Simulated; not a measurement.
# O_i (6-fold void) (+1) in a 64-atom cell of LiLaO2 (P2_1/c), part 2 of 2

One charge state (+1) of a self-interstitial in LiLaO2 (P2_1/c), run in a cell of 64 host atoms with 1 O put in.

Plane-wave PAW DFT, PBEsol; relaxation and single points of a defect supercell at fixed charge in a uniform background.

So far. Step 2 (Relaxation, PBEsol): Among the atoms that came to bonding distance: O61–O65 1.39 Å (from 2.02).

### 3. Levels and charges at this geometry

Level of this step: plane-wave PAW DFT, PBEsol; single point of a charged defect supercell on the structure relaxed with PBEsol.

Defect states can disperse in a cell of this size, so the energy is taken again at a 2×2×2 shifted mesh, on the relaxed structure. This run also reports how far each state near the gap is spread, and the spin density at the nuclei.

The sampling is now a 2×2×2 shifted mesh.

Input file qp1_M1.point/input.yaml:

```yaml
crystal:
  checkpoint: "../qp1_M1.relax.run"
  host: checkpoint
total_charge: 1
basis:
  ecutwfc: 420
  xc_grid: 2
hamiltonian:
  xc: pbesol
kpoints:
  mp_grid: { grid: [2, 2, 2], shift: [0.5, 0.5, 0.5] }
magnetization:
  spin_polarized: true
  initial_magnetization: 1
  spin_locking: { lock_magnetization: hard }
scf:
  occupations: { method: fermi_dirac, width: 0.01 }
  max_iter: 80
output:
  forces: true
  eigenvalues: true
  charged_corrections:
    epsilon: [4.5, 4.58, 4.51]
    static_epsilon: [[20.94, 0.0, 1.74], [0.0, 19.87, 0.0], [1.74, 0.0, 23.55]]
    defect_position: [0.165651, 0.562447, 0.500362]
  eigenstates: { localisation: true }
  populations: true
  efg: {}
checkpoint:
  read: "../qp1_M1.relax.run"
  write: "../qp1_M1.point.run"
  compress: false
  write_wavefunctions: false
  write_every: 100000
```

Launch:

```console
dft run input.yaml --threads 4 --pin off --max-ram 7536MiB --backend cpu --events-out ev --progress --plain --runs-dir out
```

Numbers of over 12 decimals in the logs are rounded to 6 here.

The log of the run:

```text
[...]
crystal.checkpoint: the structure is that of <dir>, a `relax` run, at its step 17: its result, under pbesol at a charge of 1 e; 65 atoms read, 0 with a starting moment; crystal.structure_sha256 for this input is
La: projections on atomic orbitals take those of the free atom [Kr 4d10] 4f0 5s2 5p6 5d1 6s2, of charge +0.00 (hamiltonian.pseudopotentials.projection_atoms); the dataset's partial waves leave at most 1.9e-5 of an orbital's norm unspanned inside its sphere
La: output.efg is read without spin–orbit coupling, which moves field gradients at and beside such atoms by some per cent and up to a factor of two; PAW files take it under magnetization.noncollinear and magnetization.spin_orbit
[...]
Crystal: 65 atoms, lattice volume = 819.245 Å³
Basis set: ecut = 420 eV, 16015 PW (Γ), exchange–correlation on 150×128×150 points (8 copies of the dense FFT grid, shifted against one another)
Bands: 276, of which v1, the nominal top of the filled ones, is band 211 counted from 1 (210 counted from 0)
Symmetry: 1 space group operations
[...]
k-points: 4 of 8 (time reversal used)
[...]
Stability of the state it starts from, as read at its close in the collinear treatment: not read negative (Ritz values of 1 − χ₀K, real part plus size of imaginary part, from 1.0 to 1.2, by its mixing steps under no symmetry); [...]
Starting moments: Σ|m| = 1 μB on 65 of 65 sites; this step starts from the density that it was given
[...]
iter 1 solved again at ethr=4.61e-6 eV; its pass at ethr=3.10e-3 eV (dr2=1.94e-2 eV) is discarded
[...]
SCF iter  12: F=-120443.520361 eV  HF=-120443.520361 eV  |F-HF|=2.62e-10  |Δ(HF+E_count)|=  2.76e-10  Δρ=2.15e-7 (↑9.56e-8 ↓2.15e-7)  dr2=6.67e-10  dr2_m=6.27e-11  M=1.000 μB ∫|m|=1.109 μB  ethr=1.90e-12  ⟨swp⟩=2.0  Hψ=3925  notcnv=0
SCF 1 converged in 12 iterations: F = -120443.520361 eV  dr2 = 6.67e-10
[...]
SCF converged after 12 iterations
[...]
Magnetization: 1.0000 μB (211.0000 up, 210.0000 down)
Absolute magnetization: 1.1115 μB (∫|ρ↑−ρ↓|, with the PAW one-centre terms)
[...]
Per-site moments (μB) at R_I (Å): [(0.00133559, 0.772777), (-5.523156236736544e-5, 0.783843), (-1.4441266335217287e-5, 0.779602), [... 62 left out ...]
Free energy (F): -120443.520361 eV
[...]
Internal energy: -120443.515421 eV  (E = F + TS)
E sigma→0 (E₀):  -120443.517891 eV
Entropy (-TS):   -0.004940 eV (-0.076 meV/atom)
Fermi energy:    8.758872 (↑ 10.679816, ↓ 8.756985) eV
[...]
--- Forces (eV/Å), atoms counted from 1 ---
  atom   1  Li     0.00979316    -0.01581869     0.00413141
  atom   2  Li     0.00149538    -0.00511636    -0.00291981
  [... 2 atoms left out ...]
  atom   5  Li    -0.00018697     0.02000789    -0.01245005
  [... 11 atoms left out ...]
  atom  17  La    -0.01723918    -0.03497639     0.01276504
  [... 4 atoms left out ...]
  atom  22  La     0.00318457    -0.01600007    -0.00486866
  [... 11 atoms left out ...]
  atom  34  O      0.00017829     0.00633961     0.00974610
  [... 3 atoms left out ...]
  atom  38  O     -0.03018018    -0.02438219    -0.00928593
  [... 4 atoms left out ...]
  atom  43  O     -0.01326631    -0.01412565    -0.00061805
  [... 2 atoms left out ...]
  atom  46  O      0.01009026     0.01255696     0.02300136
  [... 14 atoms left out ...]
  atom  61  O     -0.00009483     0.03037358     0.05967009
  [... 3 atoms left out ...]
  atom  65  O      0.01340597    -0.01731367    -0.05701336
  max |Σ_I F_I| component: 7.33e-6 eV/Å
--- PAW observables at the nuclei: V_zz in 10²¹ V/m², potentials from the cell's mean, atoms counted from 1 ---
  [... 2 lines on atoms farther from the defect left out ...]
  atom   2  Li V_zz =    -0.094826   η = 0.8441   by run symmetry: allowed
            electrostatic potential = -174.399900 V   contact ρ = 93.103058 e/Å³   contact ρ_s (e/Å³): all electrons -0.000805, valence -0.000791
  [... 4 lines on atoms farther from the defect left out ...]
  atom   5  Li V_zz =    +0.201224   η = 0.5492   by run symmetry: allowed
[...]
atom  17  La V_zz =    +9.361368   η = 0.7430   by run symmetry: allowed
[...]
atom  22  La V_zz =    +7.929313   η = 0.6191   by run symmetry: allowed
[...]
atom  34  O  V_zz =    +1.037904   η = 0.3260   by run symmetry: allowed
[...]
atom  38  O  V_zz =    -0.882957   η = 0.7667   by run symmetry: allowed
[...]
atom  43  O  V_zz =    -1.117729   η = 0.0956   by run symmetry: allowed
[...]
atom  46  O  V_zz =    -1.103385   η = 0.7878   by run symmetry: allowed
[...]
atom  61  O  V_zz =   +24.781648   η = 0.2899   by run symmetry: allowed
[...]
atom  65  O  V_zz =   +25.655863   η = 0.4104   by run symmetry: allowed
[...]
--- Charged-cell corrections in eV (Makov–Payne, q = +1.000 e, ε = [4.500, 4.580, 4.510] of the electrons, [[20.940, 0.000, 1.740], [0.000, 19.870, 0.000], [1.740, 0.000, 23.550]] with the ions) ---
[...]
F Makov-Payne    = n/a  (the rows are of the electrons' constant alone; dft place-levels tells what screens the charge)
[...]
--- Band table (eV; the first three rows and the last of 8) ---
[...]
[... further k-points left out ...]
--- Löwdin populations: 65 sites ---
  site symbol       q [e]    m [muB]
     0     Li      2.2622    -0.0007
     1     Li      2.2554    -0.0002
  [... 2 atoms left out ...]
     4     Li      2.2655    -0.0011
  [... 11 atoms left out ...]
    16     La     10.2073    -0.0088
  [... 4 atoms left out ...]
    21     La     10.1942    -0.0055
  [... 11 atoms left out ...]
    33      O      6.6521     0.0110
  [... 3 atoms left out ...]
    37      O      6.5719     0.0986
  [... 4 atoms left out ...]
    42      O      6.6441     0.0155
  [... 2 atoms left out ...]
    45      O      6.6235     0.0172
  [... 14 atoms left out ...]
    60      O      6.2415     0.1809
  [... 3 atoms left out ...]
    64      O      6.2904     0.2473
  spilling = 0.004349 (of n_electrons = 421.000000)
```

Run time: 3.3 min. Hardware: 4 threads of Arm Neoverse V2, shared host; peak memory 4.8 GiB; 12 min of CPU time.

Reading the cycles: dr2 is the Hartree energy of the density residual (eV), the measure of convergence; HF is the Harris–Foulkes estimate of the energy, which meets the free energy F at convergence.

Under PBEsol at a 2×2×2 shifted mesh the largest force component on this structure is 0.06 eV/Å.

States next to the filling edge at the first k-point, on the run's own zero (eigenstates.tsv). The participation number counts the atoms that a state is spread over, of 65; bands count from 0.

| spin | band | energy (eV) | occupation | participation | largest share on | share |
| --- | --- | --- | --- | --- | --- | --- |
| down | 204 | 8.444 | 1.00 | 31.1 | O59 | 0.06 |
| down | 205 | 8.467 | 1.00 | 32.7 | O53 | 0.09 |
| down | 206 | 8.503 | 1.00 | 28.9 | O36 | 0.07 |
| down | 207 | 8.549 | 1.00 | 29.6 | O34 | 0.07 |
| down | 208 | 8.613 | 1.00 | 32.7 | O65 | 0.05 |
| down | 209 | 8.651 | 1.00 | 32.2 | O38 | 0.08 |
| down | 210 | 8.807 | 0.01 | 9.3 | O65 | 0.24 |
| down | 211 | 12.752 | 0.00 | 41.4 | La21 | 0.06 |
| down | 212 | 12.808 | 0.00 | 31.7 | La18 | 0.08 |
| down | 213 | 12.866 | 0.00 | 39.8 | La24 | 0.05 |
| down | 214 | 12.926 | 0.00 | 38.6 | La25 | 0.05 |
| up | 205 | 8.415 | 1.00 | 31.4 | O40 | 0.06 |
| up | 206 | 8.458 | 1.00 | 31.6 | O53 | 0.09 |
| up | 207 | 8.492 | 1.00 | 29.4 | O42 | 0.07 |
| up | 208 | 8.521 | 1.00 | 30.5 | O34 | 0.06 |
| up | 209 | 8.592 | 1.00 | 26.8 | O59 | 0.08 |
| up | 210 | 8.650 | 1.00 | 30.6 | O47 | 0.05 |
| up | 211 | 12.736 | 0.00 | 40.4 | La21 | 0.06 |
| up | 212 | 12.806 | 0.00 | 31.5 | La18 | 0.08 |
| up | 213 | 12.864 | 0.00 | 40.1 | La24 | 0.05 |
| up | 214 | 12.924 | 0.00 | 38.5 | La32 | 0.05 |
| up | 215 | 12.984 | 0.00 | 35.7 | La30 | 0.07 |

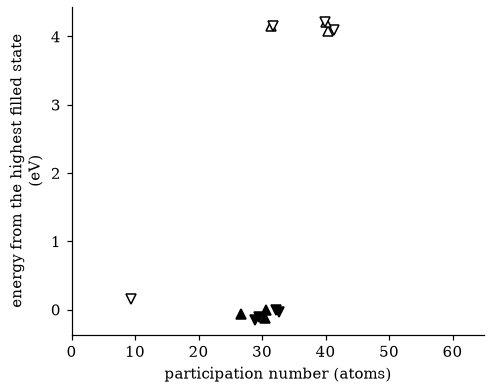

States next to the filling edge at the first k-point: energy against spread. Filled marks are occupied, open marks empty; triangles up and down are the spins.

Valence electrons by atom (Löwdin), nearest atoms first, with the excess over far atoms of the same element, which can also hold differences between inequivalent host sites (the log counts sites from 0):

| atom | distance from the centre (Å) | electrons | excess |
| --- | --- | --- | --- |
| O65 | 1.31 | 6.290 | -0.383 |
| La22 | 1.96 | 10.194 | -0.033 |
| O46 | 2.04 | 6.624 | -0.050 |
| O34 | 2.09 | 6.652 | -0.021 |
| La17 | 2.20 | 10.207 | -0.020 |
| O61 | 2.27 | 6.242 | -0.432 |
| Li5 | 2.56 | 2.265 | 0.010 |
| O43 | 2.61 | 6.644 | -0.029 |

The largest moments in the atoms' spheres: O65 0.16, O61 0.12, O38 0.09, O33 0.04, O49 0.03, O57 0.03 μB.

Contact couplings A = (2/3) μ0 ge μB gN μN ρs / (2S h), for each element's most abundant magnetic isotope:

| atom | isotope | distance from the centre (Å) | contact spin density (e/Å³) | A (MHz) |
| --- | --- | --- | --- | --- |
| La30 | 139La | 2.99 | 0.116 | 10.9 |
| O65 | 17O | 1.31 | 0.117 | -10.5 |
| La17 | 139La | 2.20 | -0.0930 | -8.8 |
| O61 | 17O | 2.27 | 0.0873 | -7.8 |
| La22 | 139La | 1.96 | -0.0696 | -6.6 |
| La21 | 139La | 4.31 | -0.0556 | -5.2 |
| O38 | 17O | 2.81 | 0.0536 | -4.8 |
| La18 | 139La | 5.65 | -0.0461 | -4.3 |
| La19 | 139La | 4.19 | -0.0428 | -4.0 |
| La31 | 139La | 3.00 | -0.0378 | -3.6 |

### 4. What came out

* charge: +1
* total moment: 1.00 μB, locked in the input
* energy gained in the first finished relaxation of this state as set up: 4.13 eV, from the start as set up
* largest displacement from the places given at the start: 1.30 Å
* neighbours of O65: O 1.39, Li 1.81, La 2.48, Li 2.69, O 2.84, O 2.97, O 2.98, O 2.98, La 3.01 Å
* states at the filling edge: filled in part
* largest moment in an atom's sphere: 0.16 μB on O65

In words: At charge +1 the cell relaxes by 4.13 eV from its start (a figure that depends in part on that start) in its first finished relaxation; after the last one (PBEsol) atoms stand up to 1.30 Å from the places given at the start. The energy fell by 4.129 eV from the randomly displaced start; against the sites as typed, O65 ends farthest off, by 1.30 Å, once the mean shift is taken out. O65 ends 1.31 Å from where it was put, so the defect's name tells the start alone. Under PBEsol at a 2×2×2 shifted mesh, some levels at the filling edge are filled in part, under a smearing of 0.01 eV. Limits: PBEsol makes the gap too small and tends to spread out bound carriers; spin–orbit coupling, which can matter with heavy atoms, is left out.

[Logs are printed without paths, hosts, clocks, repeated set-up lines and the standing remarks that a program may print on its own settings, such as how far it seeks lower states.]

[Hosts, paths, dates, database ids (printed as entryN), source tags and the programs' standing remarks are cut or masked in the printed files.]

[A defect's name tells the site on which it was built; relaxed atoms can leave that site.]

[For some hosts the program warned that the k-mesh of the response run may be too coarse for force constants and the static dielectric constant; such warnings are not shown here.]
